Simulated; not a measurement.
# CaO (Lime, Fm-3m): modes against uniaxial strain along [001], part 2 of 3

Wanted: the shifts of the zone-centre modes of CaO (Lime, Fm-3m) with strain.

DFT PBE, scalar-relativistic, plane waves, PAW; PAW set soft_1.

So far. Step 3 (Tight relaxation): The forces vanish by symmetry and the pressure is -0.005 GPa, within the tolerances set. The cell now holds 14.09 Å³/atom.

## 4. Modes at rest

The modes at rest are the reference of the series, and the response to a field gives the dielectric tensor and the Born charges.

Contents of input.yaml:

```yaml
crystal:
  lattice:
    - [0.0, 2.4154025233, 2.4154025233]
    - [2.4154025233, 0.0, 2.4154025233]
    - [2.4154025233, 2.4154025233, 0.0]
  atoms:
    - { symbol: O, position: [0.5, 0.5, 0.5] }
    - { symbol: Ca, position: [0.0, 0.0, 0.0] }
kpoints:
  mp_grid: { grid: [8, 8, 8] }
hamiltonian:
  xc: pbe
  pseudopotentials: { kind: paw, paw: { folder: soft_1 } }
scf:
  occupations: { method: fixed }
output:
  eigenvalues: true
phonons:
  method: dfpt
  dielectric: true
  rigid_motions: translations
```

The run is started by

```bash
$ dft run input.yaml --threads 4 --pin off --max-ram 10240MiB --backend cpu --events-out ev --progress --plain --runs-dir out
```

Numbers of over 12 decimals in the logs are rounded to 6 here.

Log:

```text
[...]
Crystal: 2 atoms, lattice volume = 28.184 Å³
Basis set: ecut = 420 eV, 537 PW (Γ), exchange–correlation on 48×48×48 points (8 copies of the dense FFT grid, shifted against one another)
Bands: 12, of which v1, the nominal top of the filled ones, is band 8 counted from 1 (7 counted from 0)
Symmetry: 48 space group operations
k-points: 59 of 512 (irreducible under 8 space group operations, time reversal used)
[...]
SCF iter   1: F=—  HF=-2388.341670 eV  |F-HF|=—  |Δ(HF+E_count)|=         —  Δρ=1.03e-1  dr2=2.74e0  ethr=3.10e-3  ⟨swp⟩=4.3  Hψ=4154  notcnv=0  defer=4
[...]
SCF iter   8: F=-2387.728563 eV  HF=-2387.728563 eV  |F-HF|=3.87e-11  |Δ(HF+E_count)|=   5.14e-9  Δρ=5.72e-7  dr2=7.63e-11  ethr=1.00e-12  ⟨swp⟩=6.7  Hψ=5143  notcnv=0
SCF 1 converged in 8 iterations: F = -2387.728563 eV  dr2 = 7.63e-11
[...]
DFPT response loops at Γ: preconditioner auto → none (the input reference at scf.mixing.eps_inf says where Resta's filter doesn't serve); β = 0.50; Broyden in place of MSR1
── the response to a field inside a basis, on 8×8×8 k-points: an SCF that follows is theirs, and a resumed run solves both again ──
Bands: 9, of which v1, the nominal top of the filled ones, is band 8 counted from 1 (7 counted from 0)
k-points: 60 of 512 (irreducible under 12 space group operations)
[...]
Eigensolver: Dense (60 Hₖ)
SCF iter   1: F=—  HF=-2387.728537 eV  |F-HF|=—  |Δ(HF+E_count)|=         —  Δρ=3.19e-4  dr2=4.60e-6  ethr=1.00e-1
[...]
SCF iter   4: F=-2387.728542 eV  HF=-2387.728542 eV  |F-HF|=7.58e-9  |Δ(HF+E_count)|=   9.87e-8  Δρ=8.65e-6  dr2=6.20e-9  ethr=8.14e-9
SCF 1 converged in 4 iterations: F = -2387.728542 eV  dr2 = 6.20e-9
[...]
SCF converged after 8 iterations
Free energy (F): -2387.728563 eV
[...]
Internal energy: -2387.728563 eV  (E = F + TS)
E sigma→0 (E₀):  -2387.728563 eV
Fermi energy:    7.535910 eV
[...]
--- Band table (eV; the first three rows and the last of 59) ---
  k-point 0: bands = [... 4 lower, -7.9512, 7.5359, 7.5359, 7.5359, 12.1433, 13.7349, 13.7349, 13.7349]
  k-point 1: bands = [... 4 lower, -7.7471, 7.0088, 7.3328, 7.3328, 12.8230, 13.6929, 13.9925, 13.9925]
  k-point 2: bands = [... 4 lower, -7.3260, 6.0262, 6.8965, 6.8965, 13.7504, 14.2749, 14.6679, 14.6679]
  k-point 58: bands = [... 4 lower, -7.3591, 6.2804, 6.4804, 6.4804, 13.8102, 13.8102, 15.8194, 16.9710]
--- Phonons (Γ-DFPT): 2 representative perturbations + reference, on 59 of 512 k-points (Σ response iterations 7) ---
  k mesh reduced under 8 symmetry operations, with k and −k counted as one. Each operation leaves every solved perturbation unchanged. A smaller set is not considered because the run solves the response to a homogeneous field
  ASR residual: 4.781e-4 → 0.000e0 eV/Å²; symmetrization residual: 1.171e-7 eV/Å²
  ASR residual per site (eV/Å²): 4.78e-4 4.25e-5
  Γ frequencies (cm⁻¹): 0.00 0.00 0.00 255.10 255.10 255.10
  ε∞ (high-frequency dielectric tensor):
        3.787026     0.000000     0.000000
        0.000000     3.787026     0.000000
        0.000000     0.000000     3.787026
  ε⁰ (static dielectric tensor: ions relaxed, cell fixed):
       16.764046     0.000000     0.000000
        0.000000    16.764046    -0.000000
        0.000000    -0.000000    16.764046
  ε⁰ − ε∞ (ionic part):
       12.977020     0.000000     0.000000
        0.000000    12.977020    -0.000000
        0.000000    -0.000000    12.977020
  softest optical mode at Γ: 255.10 cm⁻¹; the repairs (sum rule, projections) moved no ω² at Γ by more than (2.85 cm⁻¹)²
  Born effective charges Z* (e; rows j = field, columns β = displacement):
    site 0:
        -2.35175    0.00000   -0.00000
        -0.00000   -2.35175    0.00000
        -0.00000    0.00000   -2.35175
    site 1:
         2.35175   -0.00000    0.00000
         0.00000    2.35175   -0.00000
         0.00000   -0.00000    2.35175
  Z* charge neutrality: 8.574e-4 e pre-enforcement
  solved inside a basis spanned on kpoints, on 8×8×8 k-points, its susceptibility summed on 12×12×12: ε∞ is read to err by 8.9e-3, Z* by 1.1e-2 e (field_mesh: kpoints solves on kpoints); Z* is corrected for what the basis lacks
  optical modes at Γ without the LO–TO term, one row a degenerate level:
      ω (cm⁻¹)  modes    IR ((D/Å)²/amu)
        255.10      3            33.4775
  optical modes at Γ + LO–TO along q̂ = [1.0000, 0.0000, 0.0000]:
      ω (cm⁻¹)  modes    IR ((D/Å)²/amu)
        255.10      2            22.3183
        536.72      1            11.1592
  optical modes at Γ + LO–TO along q̂ = [0.0000, 1.0000, 0.0000]:
      ω (cm⁻¹)  modes    IR ((D/Å)²/amu)
        255.10      2            22.3183
        536.72      1            11.1592
  optical modes at Γ + LO–TO along q̂ = [0.0000, 0.0000, 1.0000]:
      ω (cm⁻¹)  modes    IR ((D/Å)²/amu)
        255.10      2            22.3183
        536.72      1            11.1592
```

It took 7.4 s on 4 threads of Arm Neoverse V1, shared host; peak memory 0.38 GiB.

The column dr2 measures how far the density is from self-consistency, as an energy; F and HF (Harris–Foulkes) agree once it is small.

Numbers from this step:

- sum-rule residual before enforcement: 4.78e-4 eV/Å²
- miss of the charge sum rule: 8.57e-4 e
- estimated error of the dielectric tensor: 0.008904
- estimated error of the Born charges: 0.01104 e
- point group: m-3m
- highest optical mode at the zone centre (no LO-TO term): 255.1 cm⁻¹
- lowest optical zone-centre mode: 255.1 cm⁻¹
- mean high-frequency dielectric constant: 3.787
- largest Born charge (third of the trace): -2.352 e
- mean static dielectric constant: 16.76
- top of the zone-centre spectrum with the field: 536.7 cm⁻¹

Without the LO-TO term. Patterns of degenerate modes are one choice out of their space. The modes at Γ (shares of kinetic energy by element, %):

| mode | frequency (cm⁻¹) | symmetry | O % | Ca % |
| --- | --- | --- | --- | --- |
| 1 | 0.0 | acoustic | 29 | 71 |
| 2 | 0.0 | acoustic | 29 | 71 |
| 3 | 0.0 | acoustic | 29 | 71 |
| 4 | 255.1 | T1u | 71 | 29 |
| 5 | 255.1 | T1u | 71 | 29 |
| 6 | 255.1 | T1u | 71 | 29 |

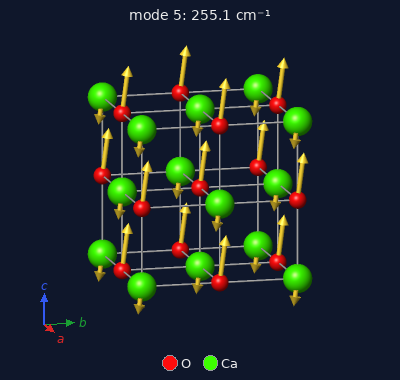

Displacement patterns of mode 5 at Γ; arrows are exaggerated. Some periodic images of atoms are drawn too.

Optical modes at the zone centre, without and with the macroscopic field of the longitudinal modes; each column is sorted by frequency, so a row need not hold one and the same mode. Modes with and without the field, by row:

| rank among optical modes | no field (cm⁻¹) | q along (1, 0, 0) (cm⁻¹) |
| --- | --- | --- |
| 1 | 255.1 | 255.1 |
| 2 | 255.1 | 255.1 |
| 3 | 255.1 | 536.7 |

Born charge (rows field, columns displacement) (e), principal values of the symmetric part by kind of site:

| atom | atoms with these values | low | middle | high | mean |
| --- | --- | --- | --- | --- | --- |
| O1 | 1 | -2.35 | -2.35 | -2.35 | -2.35 |
| Ca2 | 1 | 2.35 | 2.35 | 2.35 | 2.35 |

In full for Ca2:

```
2.35 0.00 0.00
0.00 2.35 0.00
0.00 0.00 2.35
```

High-frequency dielectric tensor:

```
3.79 0.00 0.00
0.00 3.79 0.00
0.00 0.00 3.79
```

Static dielectric tensor (ions relaxed, fixed cell):

```
16.76  0.00  0.00
 0.00 16.76  0.00
 0.00  0.00 16.76
```

Transverse modes. Infrared lines, with heights relative to the strongest:

| position (cm⁻¹) | label | relative intensity |
| --- | --- | --- |
| 255 | T1u | 100 |

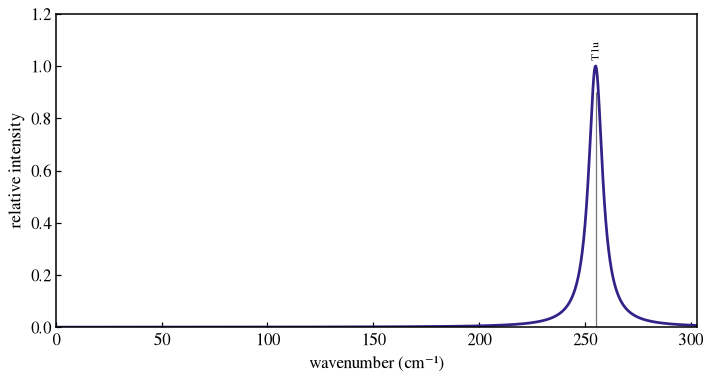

The infrared spectrum, broadened with Lorentzians of width 8 cm⁻¹; bars mark the lines.

Before it was imposed, the acoustic sum rule was missed by 4.8e-4 eV/Å² and the charge sum rule by 8.6e-4 e. Small misses are needed for a sound result but don't prove that mesh and cutoff are converged. The lowest optical mode is real, 255 cm⁻¹.

## 5. Relaxation of a member: uniaxial strain of +4 % along [001]

The cell takes a uniaxial strain of +4 % along [001]. The strained length and the angles are held, while the rest of the cell and the atoms relax.

input.yaml, the sections that differ from step 4:

```yaml
crystal:
  lattice:
    - [0.0, 2.4003515296, 2.5120186241]
    - [2.4003515296, 0.0, 2.5120186241]
    - [2.4003515296, 2.4003515296, 0.0]
  atoms:
    - { symbol: O, position: [0.5, 0.5, 0.5] }
    - { symbol: Ca, position: [0.0, 0.0, 0.0] }
  conventional_axes: [[-1, 1, 1], [1, -1, 1], [1, 1, -1]]
output:
  forces: true
  stress: true
  eigenvalues: true
relax:
  adjacent_minimum: "off"
  f_tol: 0.001
  max_steps: 60
  cell: { stress_tol: 0.01, fix: [c, angles] }
# kpoints, hamiltonian, scf: as in step 4
# phonons: removed
```

Log:

```text
[...]
Crystal: 2 atoms, lattice volume = 28.947 Å³
Basis set: ecut = 420 eV, 553 PW (Γ), exchange–correlation on 48×48×48 points (8 copies of the dense FFT grid, shifted against one another)
Bands: 12, of which v1, the nominal top of the filled ones, is band 8 counted from 1 (7 counted from 0)
Symmetry: 16 space group operations
[...]
k-points: 59 of 512
[...]
k-point 58: bands = [... 4 lower, -7.9327, 5.8233, 6.9851, 6.9851, 11.0493, 15.0496, 15.9924, 16.5485]
--- Relaxed structure (3 steps of the walk, 3 accepted, 2 SCFs on fresh bases) ---
[...]
cell:  # Å, volume = 28.8374 Å³
    - [0.0, 2.395807, 2.5120186241]
    - [2.395807, 0, 2.5120186241]
    - [2.395807, 2.395807, 0]
  atoms:
    - { symbol: O, position: [0.500000, 0.500000, 0.5] }
    - { symbol: Ca, position: [0, 0, 0] }
[key lines of the parts left out:]
SCF converged after 6 iterations
Free energy (F): -2387.707851 eV
Fermi energy:    7.319829 eV
P = ⅓ Tr σ = -1.8255 GPa (-18.255 kbar)
```

Run time: 2.2 s. Hardware: 4 threads; peak memory 0.29 GiB; 7.5 s of CPU time.

Relaxation path:

| step | energy less that of the first step (eV) | largest force component (eV/Å) | pressure (GPa) | volume (Å³) |
| --- | --- | --- | --- | --- |
| 1 | 0.0000 | 0.0000 | -2.23 | 28.95 |
| 2 | -0.0003 | 0.0000 | -1.82 | 28.84 |
| 3* | -0.0002 | 0.0000 | -1.83 | 28.84 |
| 4 | -0.0002 | 0.0000 | -1.83 | 28.84 |
| 5* | -0.0002 | 0.0000 | -1.83 | 28.84 |

Relaxation steps marked * repeat the geometry before them on a plane-wave basis chosen anew for their cell, so energy and pressure can jump there.

Forces are held to the 16 operations that the run works with; a distortion that breaks them can't arise in this run.

| conventional cell, symmetrised | before | after | change |
| --- | --- | --- | --- |
| a (Å) | 3.395 | 3.388 | -0.2 % |
| b (Å) | 3.395 | 3.388 | -0.2 % |
| c (Å) | 5.024 | 5.024 | -0.0 % |
| volume (Å³/atom) | 14.47 | 14.42 | -0.4 % |

Final coordinates:

```cif
data_structure
_symmetry_space_group_name_H-M 'P 1'
_symmetry_Int_Tables_number 1
_cell_length_a 3.4713
_cell_length_b 3.4713
_cell_length_c 3.3882
_cell_angle_alpha 60.789
_cell_angle_beta 60.789
_cell_angle_gamma 58.422
_cell_volume 28.84
loop_
_atom_site_label
_atom_site_type_symbol
_atom_site_fract_x
_atom_site_fract_y
_atom_site_fract_z
_atom_site_occupancy
O1 O 0.50000 0.50000 0.50000 1
Ca2 Ca 0.00000 0.00000 0.00000 1
```

Numbers from this step:

- pressure: -1.826 GPa
- gap on the k-mesh: 3.597 eV
- volume per atom: 14.42 Å³

The forces vanish by symmetry.

## 6. Modes of this member: uniaxial strain of +4 % along [001]

The zone-centre modes follow for uniaxial strain of +4 % along [001], with the response to a field.

input.yaml, the sections that differ from step 5:

```yaml
crystal:
  lattice:
    - [0.0, 2.3958074671, 2.5120186241]
    - [2.3958074671, 0.0, 2.5120186241]
    - [2.3958074671, 2.3958074671, 0.0]
  atoms:
    - { symbol: O, position: [0.5, 0.5, 0.5] }
    - { symbol: Ca, position: [0.0, 0.0, 0.0] }
output:
  eigenvalues: true
phonons:
  method: dfpt
  dielectric: true
  rigid_motions: translations
# kpoints, hamiltonian, scf: as in step 5
# relax: removed
```

Log:

```text
[...]
Crystal: 2 atoms, lattice volume = 28.837 Å³
Basis set: ecut = 420 eV, 553 PW (Γ), exchange–correlation on 48×48×48 points (8 copies of the dense FFT grid, shifted against one another)
Bands: 12, of which v1, the nominal top of the filled ones, is band 8 counted from 1 (7 counted from 0)
Symmetry: 16 space group operations
k-points: 150 of 512 (irreducible under 2 space group operations, time reversal used)
[...]
SCF iter   1: F=—  HF=-2388.344397 eV  |F-HF|=—  |Δ(HF+E_count)|=         —  Δρ=1.03e-1  dr2=2.86e0  ethr=3.10e-3  ⟨swp⟩=4.3  Hψ=10598  notcnv=0  defer=17
[...]
SCF iter   9: F=-2387.707851 eV  HF=-2387.707851 eV  |F-HF|=1.09e-11  |Δ(HF+E_count)|=  2.41e-11  Δρ=1.89e-7  dr2=1.29e-11  ethr=1.00e-12  ⟨swp⟩=8.1  Hψ=11612  notcnv=0
SCF 1 converged in 9 iterations: F = -2387.707851 eV  dr2 = 1.29e-11
[...]
NSCF: frozen V_eff on 3 k-points
[...]
Bands: 9, of which v1, the nominal top of the filled ones, is band 8 counted from 1 (7 counted from 0)
k-points: 144 of 512 (irreducible under 4 space group operations)
[...]
Eigensolver: Dense (144 Hₖ)
SCF iter   1: F=—  HF=-2387.708061 eV  |F-HF|=—  |Δ(HF+E_count)|=         —  Δρ=3.10e-4  dr2=4.42e-6  ethr=1.00e-1
[...]
SCF iter   4: F=-2387.708066 eV  HF=-2387.708066 eV  |F-HF|=7.23e-9  |Δ(HF+E_count)|=   4.80e-8  Δρ=8.50e-6  dr2=6.14e-9  ethr=8.52e-9
SCF 1 converged in 4 iterations: F = -2387.708066 eV  dr2 = 6.14e-9
[...]
SCF converged after 9 iterations
Free energy (F): -2387.707851 eV
[...]
Internal energy: -2387.707851 eV  (E = F + TS)
E sigma→0 (E₀):  -2387.707851 eV
Fermi energy:    7.319826 eV
[...]
--- Band table (eV; the first three rows and the last of 150) ---
  k-point 0: bands = [... 4 lower, -8.1594, 7.2307, 7.3198, 7.3198, 11.6483, 13.2376, 13.5476, 13.5476]
  k-point 1: bands = [... 4 lower, -7.9713, 6.7662, 7.0720, 7.1178, 12.3149, 13.3558, 13.6525, 13.7820]
  k-point 2: bands = [... 4 lower, -7.5758, 5.8058, 6.6559, 6.6823, 13.4345, 13.7510, 14.3069, 14.3975]
  k-point 149: bands = [... 4 lower, -7.9327, 5.8233, 6.9851, 6.9851, 11.0493, 15.0496, 15.9924, 16.5485]
[...]
ASR residual: 1.575e-4 → 0.000e0 eV/Å²; symmetrization residual: 7.913e-7 eV/Å²
  ASR residual per site (eV/Å²): 1.57e-4 3.48e-5
  Γ frequencies (cm⁻¹): 0.00 0.00 0.00 156.26 275.97 275.97
  ε∞ (high-frequency dielectric tensor):
        3.791828     0.000000     0.000000
        0.000000     3.791828     0.000000
        0.000000     0.000000     3.754190
  ε⁰ (static dielectric tensor: ions relaxed, cell fixed):
       14.987921     0.000000     0.000000
        0.000000    14.987921     0.000000
        0.000000     0.000000    35.017133
  ε⁰ − ε∞ (ionic part):
       11.196093     0.000000     0.000000
        0.000000    11.196093     0.000000
        0.000000     0.000000    31.262942
[...]
Born effective charges Z* (e; rows j = field, columns β = displacement):
    site 0:
        -2.39036    0.00000    0.00000
         0.00000   -2.39036    0.00000
         0.00000    0.00000   -2.26178
    site 1:
         2.39036    0.00000    0.00000
         0.00000    2.39036    0.00000
         0.00000    0.00000    2.26178
  Z* charge neutrality: 1.253e-3 e pre-enforcement
[...]
optical modes at Γ without the LO–TO term, one row a degenerate level:
      ω (cm⁻¹)  modes    IR ((D/Å)²/amu)
        156.26      1            10.3217
        275.97      2            23.0570
  optical modes at Γ + LO–TO along q̂ = [1.0000, 0.0000, 0.0000]:
      ω (cm⁻¹)  modes    IR ((D/Å)²/amu)
        156.26      1            10.3217
        275.97      1            11.5285
        548.66      1            11.5285
  optical modes at Γ + LO–TO along q̂ = [0.0000, 1.0000, 0.0000]:
      ω (cm⁻¹)  modes    IR ((D/Å)²/amu)
        156.26      1            10.3217
        275.97      1            11.5285
        548.66      1            11.5285
  optical modes at Γ + LO–TO along q̂ = [0.0000, 0.0000, 1.0000]:
      ω (cm⁻¹)  modes    IR ((D/Å)²/amu)
        275.97      2            23.0570
        477.25      1            10.3217
```

Elapsed: 18 s, on 4 threads; peak memory 0.52 GiB.

Numbers from this step:

```
sum-rule residual before enforcement                    : 1.57e-4 eV/Å²
miss of the charge sum rule                             : 0.001253 e
estimated error of the dielectric tensor                : 0.008923
estimated error of the Born charges                     : 0.01205 e
point group                                             : 4/mmm
highest optical mode at the zone centre (no LO-TO term) : 276.0 cm⁻¹
lowest optical zone-centre mode                         : 156.3 cm⁻¹
mean high-frequency dielectric constant                 : 3.779
largest Born charge (third of the trace)                : -2.348 e
mean static dielectric constant                         : 21.66
top of the zone-centre spectrum with the field          : 548.7 cm⁻¹
```

Without the LO-TO term. Patterns of degenerate modes are one choice out of their space. Modes at Γ, with each element's share of the kinetic energy:

| mode | frequency (cm⁻¹) | symmetry | O % | Ca % |
| --- | --- | --- | --- | --- |
| 1 | 0.0 | acoustic | 29 | 71 |
| 2 | 0.0 | acoustic | 29 | 71 |
| 3 | 0.0 | acoustic | 29 | 71 |
| 4 | 156.3 | A2u | 71 | 29 |
| 5 | 276.0 | Eu | 71 | 29 |
| 6 | 276.0 | Eu | 71 | 29 |

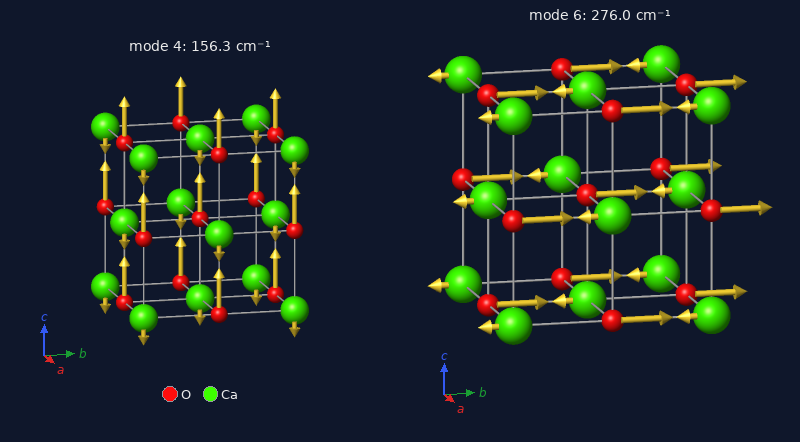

Displacement patterns of modes 4 and 6 at Γ; arrows are exaggerated. Some periodic images of atoms are drawn too.

Transverse modes. Lines of the infrared spectrum (strongest = 100):

| position (cm⁻¹) | label | relative intensity |
| --- | --- | --- |
| 156 | A2u | 45 |
| 276 | Eu | 100 |

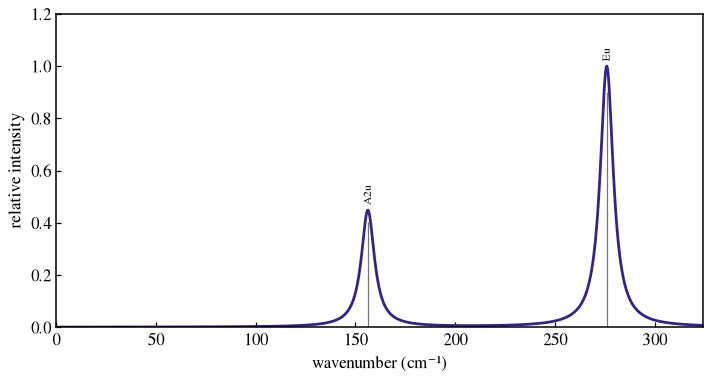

The infrared spectrum, broadened with Lorentzians of width 8 cm⁻¹; bars mark the lines.

Without the LO-TO term the lowest optical mode is real, 156 cm⁻¹, and the highest lies at 276.0 cm⁻¹.

Between step 4 and this run (strain 4 %) the value for the highest optical mode at the zone centre (no LO-TO term) moves from 255 cm⁻¹ to 276 cm⁻¹ (+8 %).

## 7. A member of the series: uniaxial strain of -4 % along [001]

The cell takes a uniaxial strain of -4 % along [001]. The strained length and the angles are held, while the rest of the cell and the atoms relax.

input.yaml, the sections that differ from step 6:

```yaml
crystal:
  lattice:
    - [0.0, 2.4326608628, 2.3187864224]
    - [2.4326608628, 0.0, 2.3187864224]
    - [2.4326608628, 2.4326608628, 0.0]
  atoms:
    - { symbol: O, position: [0.5, 0.5, 0.5] }
    - { symbol: Ca, position: [0.0, 0.0, 0.0] }
  conventional_axes: [[-1, 1, 1], [1, -1, 1], [1, 1, -1]]
output:
  forces: true
  stress: true
  eigenvalues: true
relax:
  adjacent_minimum: "off"
  f_tol: 0.001
  max_steps: 60
  cell: { stress_tol: 0.01, fix: [c, angles] }
# kpoints, hamiltonian, scf: as in step 6
# phonons: removed
```

Log:

```text
[...]
Crystal: 2 atoms, lattice volume = 27.444 Å³
Basis set: ecut = 420 eV, 535 PW (Γ), exchange–correlation on 48×48×48 points (8 copies of the dense FFT grid, shifted against one another)
Bands: 12, of which v1, the nominal top of the filled ones, is band 8 counted from 1 (7 counted from 0)
Symmetry: 16 space group operations
[...]
k-points: 59 of 512
[...]
k-point 58: bands = [... 4 lower, -7.5295, 6.6848, 7.3090, 7.3090, 11.3185, 15.9431, 16.7153, 17.3657]
--- Relaxed structure (4 steps of the walk, 4 accepted, 2 SCFs on fresh bases) ---
[...]
cell:  # Å, volume = 27.5872 Å³
    - [0.0, 2.438981, 2.3187864224]
    - [2.438981, 0, 2.3187864224]
    - [2.438981, 2.438981, 0]
  atoms:
    - { symbol: O, position: [0.500000, 0.500000, 0.5] }
    - { symbol: Ca, position: [0, 0, 0] }
[key lines of the parts left out:]
SCF converged after 5 iterations
Free energy (F): -2387.698879 eV
Fermi energy:    7.863376 eV
P = ⅓ Tr σ = 3.0187 GPa (30.187 kbar)
```

Elapsed: 2.6 s, on 4 threads; peak memory 0.29 GiB.

The steps of the relaxation:

| step | energy less that of the first step (eV) | largest force component (eV/Å) | pressure (GPa) | volume (Å³) |
| --- | --- | --- | --- | --- |
| 1 | 0.0000 | 0.0000 | 3.57 | 27.44 |
| 2 | -0.0001 | 0.0000 | 3.03 | 27.58 |
| 3 | -0.0001 | 0.0000 | 3.02 | 27.58 |
| 4* | -0.0003 | 0.0000 | 3.04 | 27.58 |
| 5 | -0.0003 | 0.0000 | 3.02 | 27.59 |
| 6* | -0.0003 | 0.0000 | 3.02 | 27.59 |

Relaxation steps marked * repeat the geometry before them on a plane-wave basis chosen anew for their cell, so energy and pressure can jump there.

The run keeps the 16 symmetry operations that it works with, so distortions that break them were not tested.

| conventional cell, symmetrised | before | after | change |
| --- | --- | --- | --- |
| a (Å) | 3.440 | 3.449 | +0.3 % |
| b (Å) | 3.440 | 3.449 | +0.3 % |
| c (Å) | 4.638 | 4.638 | +0.0 % |
| volume (Å³/atom) | 13.72 | 13.79 | +0.5 % |

Final coordinates:

```xyz
2
Lattice="0.0000 2.4390 2.3188 2.4390 0.0000 2.3188 2.4390 2.4390 0.0000" Properties=species:S:1:pos:R:3 pbc="T T T"
O     2.4390    2.4390    2.3188
Ca    0.0000    0.0000    0.0000
```

This step gave:

```
pressure          : 3.019 GPa
gap on the k-mesh : 3.455 eV
volume per atom   : 13.79 Å³
```

The forces vanish by symmetry.

The cell grew by 0.5 % in volume.

[end of part 2 of 3]

[Logs are printed without paths, hosts, clocks, repeated set-up lines and the standing remarks that a program may print on its own settings, such as how far it seeks lower states.]

[Hosts, paths, dates, database ids (printed as entryN), source tags and the programs' standing remarks are cut or masked in the printed files.]
